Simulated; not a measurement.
# Ti$_{16}$C: single-point calculation

Ti$_{16}$C (slab, 17 atoms in the cell), computed with DFT, PBE, plane waves, PAW, PAW set soft_1, no spin polarisation.

The structure derives from an entry of the Crystallography Open Database. Figures and captions count atoms from 1; the log counts them from 0 in places.

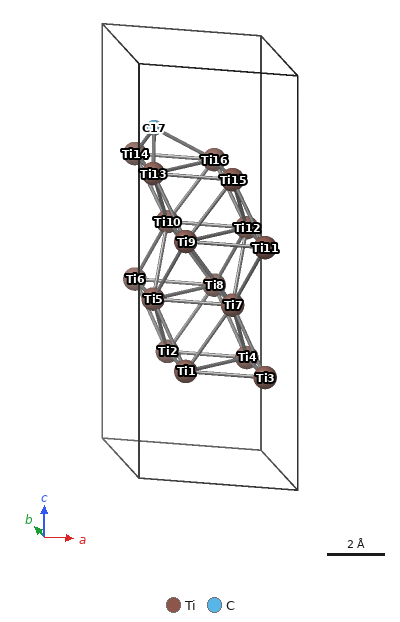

The structure as given in the input (ball-and-stick view of the cell of the calculation, with the vacuum cut short, seen slightly off an axis; atoms are numbered from 1 in the order of the input). Near neighbours in the crystal (not all of them lie inside the picture): Ti has 9 Ti at 2.75 to 2.94 Å; Ti has 12 Ti at 2.75 to 2.95 Å; Ti has 1 C at 1.78 to 2.46 Å and 9 Ti at 2.75 to 2.94 Å; C has 3 Ti at 1.78 to 2.46 Å.

Key numbers:

- outcome: converged
- electrons treated: 196
- free energy: −40237.0063 eV
- Fermi energy: 2.938 eV
- gap on the k-point mesh: none (metallic)
- largest force (length of the vector): 3.422 eV/Å
- hardware: 4 threads of Arm Neoverse V2, 24 GiB of memory available, shared host
- wall time: 42 s (CPU time 2.7 min)
- peak memory: 2 GiB

Remarks:

Settings chosen away from the usual ones: kpoints.mp_grid.grid set to [5, 5, 1] (from [6, 6, 1]). These settings are looser than, or depart from, a standard set-up, so the numbers are not reference values for this system.

Input file:
```yaml
crystal:
  lattice:
    - [5.8763264169, 0.0, 0.0]
    - [-2.9381632085, 5.089047958, 0.0]
    - [0.0, 0.0, 22.4042080656]
  atoms:
    - { symbol: Ti, position: [0.3333333333, 0.1666666667, 0.1785378884] }
    - { symbol: Ti, position: [0.3333333333, 0.6666666667, 0.1785378884] }
    - { symbol: Ti, position: [0.8333333333, 0.1666666667, 0.1785378884] }
    - { symbol: Ti, position: [0.8333333333, 0.6666666667, 0.1785378884] }
    - { symbol: Ti, position: [0.1666666667, 0.3333333333, 0.2823234229] }
    - { symbol: Ti, position: [0.1666666667, 0.8333333333, 0.2823234229] }
    - { symbol: Ti, position: [0.6666666667, 0.3333333333, 0.2823234229] }
    - { symbol: Ti, position: [0.6666666667, 0.8333333333, 0.2823234229] }
    - { symbol: Ti, position: [0.3333333333, 0.1666666667, 0.3901740009] }
    - { symbol: Ti, position: [0.3333333333, 0.6666666667, 0.3901740009] }
    - { symbol: Ti, position: [0.8333333333, 0.1666666667, 0.3901740009] }
    - { symbol: Ti, position: [0.8333333333, 0.6666666667, 0.3901740009] }
    - { symbol: Ti, position: [0.1666666667, 0.3333333333, 0.4867035708] }
    - { symbol: Ti, position: [0.1666666667, 0.8333333333, 0.4867035708] }
    - { symbol: Ti, position: [0.6666666667, 0.3333333333, 0.4867035708] }
    - { symbol: Ti, position: [0.6666666667, 0.8333333333, 0.4867035708] }
    - { symbol: C, position: [0.25, 0.6666666667, 0.5411516355] }
basis:
  ecutwfc: 420
kpoints:
  mp_grid: { grid: [5, 5, 1] }
hamiltonian:
  xc: pbe
  pseudopotentials: { kind: paw, paw: { folder: soft_1 } }
scf:
  occupations: { method: gaussian, width: 0.1 }
output:
  forces: true
  eigenvalues: true
efield:
  axis: 3
  dipole_correction: true
  ramp_width: 0.04
```

Launched with:
```bash
dft run input.yaml --threads 4 --pin off --max-ram 12288MiB --backend cpu --events-out ev --progress --plain --runs-dir out
```

Output:
```
Engine: dft, aarch64-unknown-linux-gnu
Pseudopotentials: kind: paw
Pseudopotential: Ti, paw, valence charge 12, recommended cutoff 420 eV (normal), [file]
Pseudopotential: C, paw, valence charge 4, recommended cutoff 420 eV (normal), [file]
Functional definition: PBE
  parameter kappa = 0.804
  parameter beta = 0.06672455060314922
  exchange = pbe_x(kappa = kappa, mu = beta*pi^2/3)
  correlation = pbe_c(beta = beta)
Crystal: 17 atoms, lattice volume = 669.996 Å³
Basis set: ecut = 420 eV, 13071 PW (Γ), exchange–correlation on 80×80×300 points (8 copies of the dense FFT grid, shifted against one another)
Bands: 118, of which v1, the nominal top of the filled ones, is band 98 counted from 1 (97 counted from 0)
Symmetry: 1 space group operations
Space group: P1 (ITA 1), of the structure as read, at distance tolerance 8.8e-5 Å
k-points: 13 of 25 (time reversal used)
Non-local potential: Ti, projectors of the file, l = 0: 3, l = 1: 2, l = 2: 3, l = 3: 1
Non-local potential: C, projectors of the file, l = 0: 2, l = 1: 2, l = 2: 1
PAW form: soft (Blöchl's): semilocal exchange-correlation on the pseudo side does not see the compensation charge
PAW one-centre angular grid: Ti, 590 points (default); XC on 64 Gauss nodes
PAW one-centre angular grid: C, 110 points (default); XC on 64 Gauss nodes
Initial density: superposition of atomic densities (neutral atoms: chi_scale 0, normalization atom)
Initial wavefunctions: pseudopotential atomic-orbital guess
Functional: x = pbe(κ = 0.804, μ = 0.2195149727645171), c = pbe(β = 0.06672455060314922)
SCF iter   1: F=—  HF=-40251.516838 eV  |F-HF|=—  |Δ(HF+E_count)|=         —  Δρ=6.45e-2  dr2=2.51e2  ethr=3.10e-3  p=0.000 e·Å  D=4.61e-7 V/Å  ΔV_dip=-0.00 eV  dr2_dipole=5.51e1  V_vac-E_F(+/−)=8.07/8.07 eV  ⟨swp⟩=9.8  Hψ=7369  notcnv=0
efield: sawtooth ramp at fractional position 0.8398 (placed from the atoms, in the widest stretch of the axis that holds none; the zero of the levels goes with the place), width 0.0400; the density the first Hamiltonian is built on has a dipole p = 0.000 e·Å; the dipole correction subtracts the counter field D = 4.61e-7 V/Å, which shifts the + side's vacuum level by -0.00 eV against the − side's; the planar-averaged density in the ramp window peaks in size at 2.9e-6 e/Å³
preconditioner: auto → LDOS  [metal: Δε(μ)=0.005 eV  Ē_g=3.008 eV  σ=0.100 eV  W_gap=0.03  n_scr=122 (ndim 8)  ℏωp=11.8 eV  f_vac=0.488  D(μ)=21.97/eV (n_scr^D=160)  β→1.0]
SCF iter   2: F=—  HF=-40265.999253 eV  |F-HF|=—  |Δ(HF+E_count)|=    1.45e1  Δρ=1.16e-1  dr2=1.30e3  ethr=3.10e-3  p=-0.941 e·Å  D=-2.54e-1 V/Å  ΔV_dip=5.70 eV  dr2_dipole=6.90e2  V_vac-E_F(+/−)=5.19/-0.51 eV  ⟨swp⟩=15.2  Hψ=9775  notcnv=1  defer=104  recentre
SCF iter   3: F=—  HF=-40239.203487 eV  |F-HF|=—  |Δ(HF+E_count)|=    2.68e1  Δρ=3.23e-2  dr2=7.08e1  ethr=3.10e-3  p=-0.178 e·Å  D=-4.80e-2 V/Å  ΔV_dip=1.08 eV  dr2_dipole=1.67e1  V_vac-E_F(+/−)=6.94/5.89 eV  ⟨swp⟩=12.2  Hψ=10039  notcnv=0  defer=32
SCF iter   4: F=—  HF=-40237.159142 eV  |F-HF|=—  |Δ(HF+E_count)|=    2.04e0  Δρ=1.16e-2  dr2=9.94e0  ethr=3.10e-3  p=-0.025 e·Å  D=-6.80e-3 V/Å  ΔV_dip=0.15 eV  dr2_dipole=3.58e0  V_vac-E_F(+/−)=5.59/5.44 eV  ⟨swp⟩=6.5  Hψ=3152  notcnv=0  defer=56
SCF iter   5: F=—  HF=-40237.055180 eV  |F-HF|=—  |Δ(HF+E_count)|=   1.04e-1  Δρ=6.76e-3  dr2=3.89e0  ethr=3.10e-3  p=-0.171 e·Å  D=-4.62e-2 V/Å  ΔV_dip=1.04 eV  dr2_dipole=1.94e0  V_vac-E_F(+/−)=5.40/4.37 eV  ⟨swp⟩=4.6  Hψ=2553  notcnv=0  defer=49
SCF iter   6: F=—  HF=-40237.017309 eV  |F-HF|=—  |Δ(HF+E_count)|=   3.79e-2  Δρ=1.82e-3  dr2=5.48e-2  ethr=1.99e-3  p=-0.194 e·Å  D=-5.23e-2 V/Å  ΔV_dip=1.17 eV  dr2_dipole=9.53e-4  V_vac-E_F(+/−)=5.31/4.14 eV  ⟨swp⟩=2.3  Hψ=1692  notcnv=0  defer=49
SCF iter   7: F=—  HF=-40237.003890 eV  |F-HF|=—  |Δ(HF+E_count)|=   1.34e-2  Δρ=6.46e-4  dr2=4.62e-3  ethr=2.79e-5  p=-0.145 e·Å  D=-3.92e-2 V/Å  ΔV_dip=0.88 eV  dr2_dipole=5.91e-4  V_vac-E_F(+/−)=5.28/4.40 eV  ⟨swp⟩=2.5  Hψ=2089  notcnv=0  defer=48
SCF iter   8: F=—  HF=-40237.005936 eV  |F-HF|=—  |Δ(HF+E_count)|=   2.05e-3  Δρ=2.57e-4  dr2=1.14e-3  ethr=2.36e-6  p=-0.127 e·Å  D=-3.43e-2 V/Å  ΔV_dip=0.77 eV  dr2_dipole=4.10e-4  V_vac-E_F(+/−)=5.24/4.47 eV  ⟨swp⟩=3.2  Hψ=2282  notcnv=0  defer=48
SCF iter   9: F=—  HF=-40237.006217 eV  |F-HF|=—  |Δ(HF+E_count)|=   2.80e-4  Δρ=1.11e-4  dr2=2.76e-4  ethr=5.82e-7  p=-0.125 e·Å  D=-3.38e-2 V/Å  ΔV_dip=0.76 eV  dr2_dipole=1.54e-4  V_vac-E_F(+/−)=5.23/4.47 eV  ⟨swp⟩=2.2  Hψ=2012  notcnv=0  defer=48
SCF iter  10: F=—  HF=-40237.006306 eV  |F-HF|=—  |Δ(HF+E_count)|=   8.95e-5  Δρ=5.32e-5  dr2=7.24e-5  ethr=1.41e-7  p=-0.128 e·Å  D=-3.46e-2 V/Å  ΔV_dip=0.78 eV  dr2_dipole=5.81e-6  V_vac-E_F(+/−)=5.23/4.45 eV  ⟨swp⟩=2.5  Hψ=2033  notcnv=0  defer=48
SCF iter  11: F=—  HF=-40237.006311 eV  |F-HF|=—  |Δ(HF+E_count)|=   4.41e-6  Δρ=1.90e-5  dr2=7.18e-6  ethr=3.69e-8  p=-0.129 e·Å  D=-3.49e-2 V/Å  ΔV_dip=0.78 eV  dr2_dipole=4.67e-7  V_vac-E_F(+/−)=5.23/4.44 eV  ⟨swp⟩=2.1  Hψ=2072  notcnv=0  defer=48
SCF iter  12: F=—  HF=-40237.006312 eV  |F-HF|=—  |Δ(HF+E_count)|=   8.71e-7  Δρ=8.43e-6  dr2=9.21e-7  ethr=3.67e-9  p=-0.130 e·Å  D=-3.51e-2 V/Å  ΔV_dip=0.79 eV  dr2_dipole=1.20e-9  V_vac-E_F(+/−)=5.23/4.44 eV  ⟨swp⟩=4.1  Hψ=2756  notcnv=0  defer=48
SCF iter  13: F=-40237.006312 eV  HF=-40237.006312 eV  |F-HF|=9.96e-8  |Δ(HF+E_count)|=   3.27e-7  Δρ=3.13e-6  dr2=8.06e-8  ethr=5.10e-11  p=-0.130 e·Å  D=-3.52e-2 V/Å  ΔV_dip=0.79 eV  dr2_dipole=3.02e-9  V_vac-E_F(+/−)=5.23/4.44 eV  ⟨swp⟩=21.6  Hψ=10016  notcnv=0
SCF 1 converged in 13 iterations: F = -40237.006312 eV  dr2 = 8.06e-8
  greatest PAW one-centre occupation: 0.999 electrons in one spin orbital (limit 2), on the Ti atom at site 1 (counted from 0), in its partial waves of l = 0
```

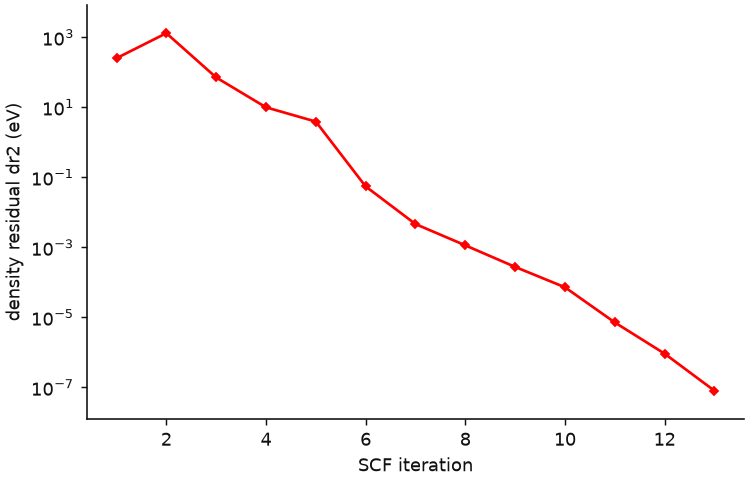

Convergence of the self-consistent field: density residual dr2 against the SCF iteration. The residual comes down, with one marked jump up, by a factor of about 5, at step 2.

```
SCF converged after 13 iterations
Free energy (F): -40237.006312 eV
Harris-Foulkes:  -40237.006312 eV  (|F-HF|=9.96e-8)
Internal energy: -40236.861110 eV  (E = F + TS)
E sigma→0 (E₀):  -40236.933711 eV
Entropy (-TS):   -0.145202 eV (-8.541 meV/atom)
Fermi energy:    2.938436 eV
Dipole field:    D = -0.035217 V/Å  (p = -0.130395 e·Å, saw-weighted, corrected)
Work function:   Φ+ = 5.2273 eV   Φ− = 4.4383 eV
Levels:          The Fermi level and band energies are counted from a zero that moves with the ramp; work functions are not
--- Per-component energies (eV) ---
  E_band       = -4527.091135
  E_kinetic    = 4573.740986
  E_local      = -163843.845790  (includes V_loc(G=0)·N_el)
  E_nonlocal   = 995.946879
  E_hartree    = 79457.545630
  E_xc         = -1896.391527
  E_vxc        = -2372.618940  (∫ρ·V_xc dr)
  E_paw        = -16775.630397  (= ΣΔE_a)
  E_vpaw       = -2792.120793  (= ΣTr[D̂ρ^β])
  E_aug_tail   = -0.001285  (compensation charges beyond the density's cutoff)
  E_efield     = 0.002296  (sawtooth field / dipole correction)
  E_vefield    = -3.272546  (∫n·V_field dr)
  E_ewald      = 57251.772098
  E_smearing   = -0.145202  (= −TS)
  E_closure    = 0.000000  (closes the sum)
  Σ components = -40237.006312   (vs F -40237.006312, Δ=0.00e0)
--- Forces (eV/Å), atoms counted from 1 ---
  atom   1  Ti    -0.02469006    -0.01297331     0.64124433
  atom   2  Ti    -0.00747314    -0.00051511     0.61046429
  atom   3  Ti     0.02444508    -0.01815405     0.63892683
  atom   4  Ti    -0.00371869     0.02967647     0.63420163
  atom   5  Ti    -0.01614724     0.05497222    -0.58163049
  atom   6  Ti     0.06074748    -0.04578417    -0.45662686
  atom   7  Ti     0.02284998    -0.00094686    -0.67854063
  atom   8  Ti    -0.03327931    -0.00815398    -0.61017270
  atom   9  Ti     0.08258166     0.09460425    -0.31396643
  atom  10  Ti     0.21134115    -0.07671213    -0.82880816
  atom  11  Ti    -0.12724676     0.00749712    -0.23793482
  atom  12  Ti    -0.13242101    -0.13865404    -0.32025949
  atom  13  Ti    -0.32100147     0.80163289     1.16609947
  atom  14  Ti    -1.87023765     1.46930620    -1.18663892
  atom  15  Ti     0.36763937     0.21651362     0.49770143
  atom  16  Ti    -1.10149369    -0.50505768     1.00610761
  atom  17  C      2.86814194    -1.86724999     0.01966273
  max |Σ_I F_I| component: 1.70e-4 eV/Å
--- Band table (eV; the first three rows and the last of 13) ---
  k-point 0: bands = ["-54.0269", "-53.9961", "-53.9290", "-53.9234", "-53.9193", "-53.9149", "-53.8110", "-53.7566", "-53.7444", "-53.7375", "-53.7297", "-53.7055", "-53.6595", "-53.6578", "-53.6490", "-53.1465", "-30.5597", "-30.4774", "-30.4543", "-30.4475", "-30.4458", "-30.4381", "-30.4159", "-30.3950", "-30.3802", "-30.3686", "-30.3607", "-30.3218", "-30.2973", "-30.2311", "-30.1797", "-30.1775", "-30.1666", "-30.1211", "-30.0929", "-30.0753", "-30.0738", "-30.0733", "-30.0688", "-30.0491", "-30.0055", "-29.9979", "-29.9650", "-29.9609", "-29.9600", "-29.9539", "-29.9352", "-29.9078", "-29.9040", "-29.9000", "-29.8984", "-29.8945", "-29.8669", "-29.8262", "-29.8032", "-29.8021", "-29.7967", "-29.7948", "-29.7811", "-29.7103", "-29.7031", "-29.4777", "-29.4667", "-29.3823", "-5.7873", "-2.7410", "-1.6669", "-0.4508", "0.1095", "0.1800", "0.3865", "0.4494", "0.4596", "0.4763", "0.5874", "0.7020", "0.7163", "0.7983", "0.8742", "0.8982", "0.9184", "1.2890", "1.4559", "1.4835", "1.7368", "1.7943", "1.8440", "1.9660", "2.0551", "2.1288", "2.2698", "2.4228", "2.5269", "2.8047", "3.0899", "3.1662", "3.1944", "3.2253", "3.4060", "3.5203", "3.5571", "3.6139", "3.6213", "3.6421", "3.6517", "3.6644", "3.7362", "3.7721", "3.7937", "3.8854", "3.9457", "3.9502", "4.0017", "4.0110", "4.0253", "4.0537", "4.1409", "4.1605"]
  k-point 1: bands = ["-54.0248", "-53.9889", "-53.9301", "-53.9282", "-53.9205", "-53.9163", "-53.8043", "-53.7558", "-53.7486", "-53.7380", "-53.7318", "-53.7022", "-53.6638", "-53.6576", "-53.6496", "-53.1467", "-30.5519", "-30.4513", "-30.4381", "-30.4240", "-30.4176", "-30.4052", "-30.4043", "-30.3757", "-30.3640", "-30.3552", "-30.3480", "-30.3025", "-30.2826", "-30.2116", "-30.1718", "-30.1684", "-30.1589", "-30.1210", "-30.1097", "-30.1053", "-30.0936", "-30.0813", "-30.0631", "-30.0508", "-30.0119", "-29.9953", "-29.9923", "-29.9799", "-29.9711", "-29.9496", "-29.9425", "-29.9319", "-29.9227", "-29.8942", "-29.8926", "-29.8855", "-29.8679", "-29.8448", "-29.8260", "-29.8169", "-29.8086", "-29.8045", "-29.7846", "-29.7430", "-29.7160", "-29.4830", "-29.4732", "-29.3914", "-5.7464", "-2.4826", "-1.4407", "-0.2619", "0.0622", "0.2550", "0.3334", "0.4820", "0.5231", "0.5648", "0.6582", "0.7561", "0.8473", "0.8852", "1.0063", "1.1096", "1.1639", "1.3603", "1.4840", "1.6098", "1.7544", "1.9054", "1.9429", "1.9779", "2.1003", "2.1463", "2.2932", "2.4005", "2.5194", "2.7557", "2.9919", "3.0558", "3.0851", "3.1032", "3.2456", "3.3234", "3.3588", "3.4255", "3.4630", "3.5315", "3.6280", "3.6617", "3.7061", "3.7375", "3.7450", "3.7717", "3.8030", "3.8278", "3.8606", "3.8877", "3.9232", "3.9664", "3.9787", "4.0489"]
  k-point 2: bands = ["-54.0213", "-53.9701", "-53.9462", "-53.9320", "-53.9211", "-53.9168", "-53.7869", "-53.7648", "-53.7541", "-53.7385", "-53.7334", "-53.6932", "-53.6747", "-53.6576", "-53.6502", "-53.1472", "-30.5387", "-30.4216", "-30.3960", "-30.3768", "-30.3760", "-30.3687", "-30.3660", "-30.3357", "-30.3317", "-30.3134", "-30.2904", "-30.2738", "-30.2428", "-30.2055", "-30.1951", "-30.1769", "-30.1589", "-30.1408", "-30.1284", "-30.1199", "-30.1056", "-30.0825", "-30.0588", "-30.0402", "-30.0350", "-30.0172", "-30.0084", "-29.9995", "-29.9837", "-29.9747", "-29.9687", "-29.9485", "-29.9360", "-29.9261", "-29.8984", "-29.8808", "-29.8738", "-29.8651", "-29.8574", "-29.8495", "-29.8327", "-29.8240", "-29.8031", "-29.7672", "-29.7391", "-29.5041", "-29.4769", "-29.4022", "-5.6797", "-1.7625", "-0.8799", "-0.7280", "-0.1277", "0.2594", "0.4952", "0.6471", "0.7464", "0.8374", "0.9288", "0.9782", "1.0930", "1.1759", "1.2064", "1.3834", "1.4567", "1.6129", "1.7178", "1.8423", "1.9115", "1.9576", "2.0531", "2.1303", "2.1916", "2.2509", "2.2561", "2.3502", "2.4013", "2.5654", "2.6179", "2.7658", "2.8074", "2.8286", "2.8969", "2.9680", "3.0239", "3.0499", "3.1146", "3.1531", "3.2625", "3.2993", "3.3636", "3.4243", "3.5056", "3.5848", "3.6127", "3.6196", "3.6525", "3.7591", "3.8429", "3.9108", "4.0143", "4.0567"]
  k-point 12: bands = ["-54.0229", "-53.9759", "-53.9349", "-53.9308", "-53.9299", "-53.9126", "-53.7925", "-53.7581", "-53.7514", "-53.7477", "-53.7293", "-53.6964", "-53.6684", "-53.6607", "-53.6495", "-53.1471", "-30.5423", "-30.4251", "-30.4095", "-30.3936", "-30.3880", "-30.3691", "-30.3646", "-30.3424", "-30.3369", "-30.3279", "-30.3177", "-30.2808", "-30.2495", "-30.1984", "-30.1777", "-30.1590", "-30.1508", "-30.1424", "-30.1174", "-30.1031", "-30.0949", "-30.0765", "-30.0699", "-30.0619", "-30.0484", "-30.0329", "-30.0126", "-29.9961", "-29.9943", "-29.9734", "-29.9483", "-29.9378", "-29.9182", "-29.9043", "-29.9004", "-29.8962", "-29.8815", "-29.8674", "-29.8522", "-29.8346", "-29.8207", "-29.8089", "-29.7971", "-29.7815", "-29.7333", "-29.5016", "-29.4688", "-29.4001", "-5.7001", "-1.9895", "-1.0252", "-0.1503", "-0.1051", "0.0777", "0.3176", "0.4061", "0.6521", "0.7718", "0.9160", "0.9820", "1.0260", "1.1900", "1.2619", "1.3337", "1.4458", "1.5556", "1.5770", "1.7720", "1.8620", "1.9027", "2.0734", "2.1175", "2.1607", "2.1772", "2.2916", "2.3383", "2.4406", "2.6313", "2.6936", "2.8627", "2.8740", "2.8989", "2.9437", "2.9993", "3.0942", "3.1628", "3.2634", "3.2734", "3.3001", "3.3416", "3.4075", "3.5179", "3.5561", "3.5967", "3.6284", "3.6654", "3.7697", "3.7840", "3.8352", "3.9000", "3.9692", "4.0554"]
```
